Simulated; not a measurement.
# CoO in P3m1, not its usual structure: exchange against strain, a fit and a prediction

One exchange coupling of CoO in P3m1, not its usual structure was computed for several values of isotropic strain. Fit a simple law to all rows but one, and predict the row left out.

Main program and level: unnamed code; PBEsol with U = 3.5 eV on Co d; plane-wave spin-polarised DFT, collinear, PAW, exchange couplings from one run's states; PAW set soft_1.

In doubt: couplings from runs with rigid moments are approximate, which bears on exchange couplings and what follows from them; warnings of the run leave room for a lower electronic state (in some of the runs), so energies may not be the lowest and differences between runs may mislead.

## Step 1: The structure

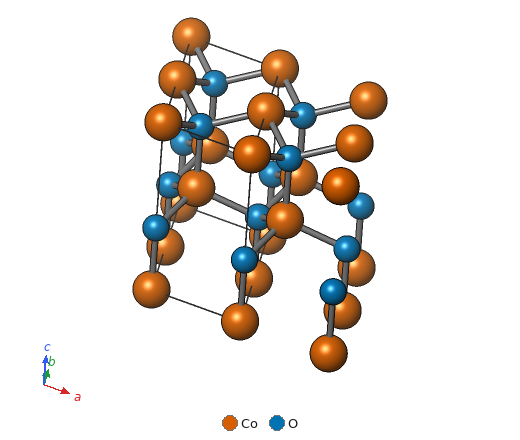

The cell as given, slightly off an axis (cobalt orange, oxygen blue). 2×1×1 cells are drawn. Bonds to atoms that aren't drawn are left out. Some periodic images of atoms are drawn too.

As a file:

```cif
data_structure
_symmetry_space_group_name_H-M 'P 1'
_symmetry_Int_Tables_number 1
_cell_length_a 3.1976
_cell_length_b 6.3953
_cell_length_c 5.2287
_cell_angle_alpha 90.000
_cell_angle_beta 90.000
_cell_angle_gamma 120.000
_cell_volume 92.60
loop_
_atom_site_label
_atom_site_type_symbol
_atom_site_fract_x
_atom_site_fract_y
_atom_site_fract_z
_atom_site_occupancy
Co1 Co 0.00000 0.00000 0.00347 1
Co2 Co 0.00000 0.50000 0.00347 1
Co3 Co 0.33333 0.33333 0.50336 1
Co4 Co 0.33333 0.83333 0.50336 1
O5 O 0.00000 0.00000 0.37161 1
O6 O 0.00000 0.50000 0.37161 1
O7 O 0.33333 0.33333 0.87156 1
O8 O 0.33333 0.83333 0.87156 1
```

## Step 2: The reference run

Contents of input.yaml:

```yaml
crystal:
  lattice:
    - [3.1976457435, 0.0, 0.0]
    - [-3.1976457436, 5.5384848924, 0.0]
    - [0.0, 0.0, 5.22870971]
  atoms:
    - { symbol: Co, position: [0.0, 0.0, 0.00347414], spin: 2.3 }
    - { symbol: Co, position: [0.0, 0.5, 0.00347414], spin: -2.3 }
    - { symbol: Co, position: [0.33333333, 0.333333335, 0.50336241], spin: 2.3 }
    - { symbol: Co, position: [0.33333333, 0.833333335, 0.50336241], spin: -2.3 }
    - { symbol: O, position: [0.0, 0.0, 0.37160885] }
    - { symbol: O, position: [0.0, 0.5, 0.37160885] }
    - { symbol: O, position: [0.33333333, 0.333333335, 0.8715556] }
    - { symbol: O, position: [0.33333333, 0.833333335, 0.8715556] }
magnetization:
  spin_polarized: true
kpoints:
  mp_grid: { grid: [10, 5, 6] }
  band_path:
    path:
      - [0.0, 0.0, 0.0]
      - [0.5, -0.5, 0.0]
      - [0.5, -1.0, 0.0]
      - [0.0, -0.5, 0.0]
      - [0.0, 0.0, 0.0]
      - [0.0, -0.5, 0.5]
      - [0.5, -1.0, 0.5]
    npoints: 11
hamiltonian:
  xc: pbesol
  hubbard:
    sites: [{ species: Co, l: d, u_eff: 3.5, starting_ns: occupation_matrices }]
    projectors: ortho-atomic
  pseudopotentials: { kind: paw, paw: { folder: soft_1 }, xc_functional: pbe }
scf:
  occupations: { method: fermi_dirac, width: 0.05 }
  lower_state_search: "off"
output:
  write_bands: true
  eigenstates:
    nscf_kmesh: { grid: [10, 5, 6] }
    top_band: c92
    exchange_couplings: { magnetic: [{ species: Co }], moments: rigid }
checkpoint:
  read: ground.run
```

The run is started by

```bash
$ dft run input.yaml --threads 4 --pin off --max-ram 8192MiB --backend cpu --events-out ev --progress --plain --runs-dir out
```

Numbers of over 12 decimals in the logs are rounded to 6 here.

Log:

```text
[...]
k-point 1 ↑: bands = [... 42 lower, 9.1983, 9.2858, 9.4398, 9.9289, 11.4622, 12.6409, 12.9237, 13.5346, ... 11 higher]
  k-point 2 ↑: bands = [... 42 lower, 9.2342, 9.4357, 9.4418, 9.8424, 12.2277, 12.7820, 13.0052, 13.4076, ... 11 higher]
  k-point 95 ↓: bands = [... 42 lower, 9.0750, 9.1013, 9.7753, 10.0534, 12.2368, 12.4530, 12.5346, 12.6887, ... 11 higher]
Occupation matrices written to <dir>
[key lines of the parts left out:]
SCF converged after 14 iterations
Magnetization: -0.0000 μB (46.0000 up, 46.0000 down)
Free energy (F): -22606.038922 eV
Fermi energy:    10.698953 eV
```

Wall time 2.3 min (4 threads of Intel Xeon Platinum 8259CL at 2.50GHz (Skylake/Cascade Lake), shared host); peak memory 2 GiB; 9 min of CPU time.

The state is antiferromagnetic, the couplings are taken by the formula for rigid moments, and E = −Σ J_ij e_i·e_j over ordered pairs of unit vectors. The series follows the Co–Co pairs at 3.20 Å that are the strongest in this run (other pairs at that distance have -6.89 to -4.58 meV and are not followed). The other runs scale the cell and the atoms with it by 1 + ε, without relaxing, and converge the same order anew.

## Step 3: The series

| strain ε (%) | J (meV) | mean-field temperature (K) | largest moment (μB) | cheapest rotation on the mesh | gap |
| --- | --- | --- | --- | --- | --- |
| -4 | -12.96 | 303 | 2.22 | negative | open |
| -2 | -10.14 | 246 | 2.28 | negative | open |
| 0 | -7.93 | 199 | 2.34 | negative | open |
| +2 | ? | ? | ? | ? | ? |
| +4 | -4.886 | 130 | 2.43 | negative | open |

The cheapest rotation is the lowest energy of a small turn of the moments; a negative one marks a state that is not the lowest by its couplings. Wanted: J at strain ε = +2 %.

## Step 4: The fit

J is a net of several terms, and no law is assured; as a first guess try a power of the distance, |J| ∝ d^(−n), a straight line of ln|J| against ln(1 + ε): ln|J| = a + b ln(1 + ε), with n = −b.

| x = ln(1 + ε) | y = ln\|J\| | x − x̄ | y − ȳ | fit |
| --- | --- | --- | --- | --- |
| -0.04082 | 2.562 | -0.0354 | 0.428 | 2.565 |
| -0.02020 | 2.316 | -0.0148 | 0.183 | 2.314 |
| 0 | 2.071 | 0.00545 | -0.0632 | 2.067 |
| 0.03922 | 1.586 | 0.0447 | -0.547 | 1.589 |

With x̄ = -0.005451 and ȳ = 2.134, least squares gives b = Σ(x − x̄)(y − ȳ)/Σ(x − x̄)² = -12.20 and a = ȳ − b x̄ = 2.067. At x = 0.01980 the line gives y = 1.826, so J = -6.21 meV.

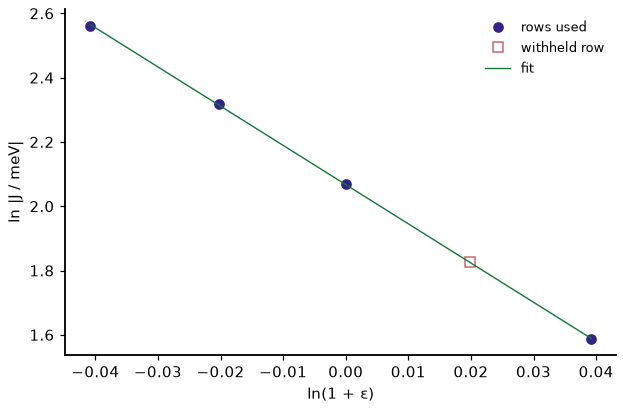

The straight-line fit, with the withheld run beside it.

## Step 5: Results

- J predicted by the fit: -6.21 meV
- J of the withheld run: -6.20 meV
- mean-field temperature of the withheld run: 161 K
- largest moment of the withheld run: 2.39 μB
- its cheapest rotation and gap: negative, open

What this shows: The fit predicts -6.21 meV, and the withheld run gave -6.20 meV: a miss of under 1 %. The line holds the rows used within 1 % of J. In 5 of the 5 runs the program gave no Tyablikov temperature (state not lowest). In every row the state is not the lowest by its own couplings, so another order may lie lower. Where the cheapest rotation is negative the state is not the lowest by its own couplings, or nearly so, and the mean-field temperature can be that of another order; the fit is made on J alone. At constrained moments the reference run gives -7.13 meV for these pairs.

What this leaves open: Computed site moments are counted inside spheres whose size follows the cell. Couplings at rigid moments can miss size and sign. Atoms were strained with the cell and not relaxed. Temperatures are mean-field values for classical spins, which lie above the model's own transition. Against total energies, these couplings put the other orders at 25 meV («antiferro q=(0,1/2,0) +−−+», self-consistent 15), 35 meV («antiferro +−», self-consistent 33), 68 meV («antiferro q=(0,0,1/2) +−+−», self-consistent 62) and 101 meV («ferro ++», self-consistent 93) a magnetic atom above «antiferro q=(0,1/2,0) +−+−» (free energies at a smearing of 0.05 eV; pairs out to 8.1 Å, the last 1 Å of which moves the sums by up to 0.18 meV; q in fractions of the reciprocal vectors of the smallest cell). The cell is a computed entry of a database, at its computed volume; whether it is the phase that this substance takes at low temperature was not checked, so the results belong to this structure alone. The program's own search for lower states was off in the run that this rests on.

[Logs and program files are shortened in this print: banners, set-up blocks, solver, clock and traceback lines can be left out without a mark of their own.]

[Logs are printed without paths, hosts, clocks, repeated set-up lines and the standing remarks that a program may print on its own settings, such as how far it seeks lower states.]

[Hosts, paths, dates, database ids (printed as entryN), source tags and the programs' standing remarks are cut or masked in the printed files.]

[Where a cell is said to come from a database of computed structures, the database is the Materials Project.]
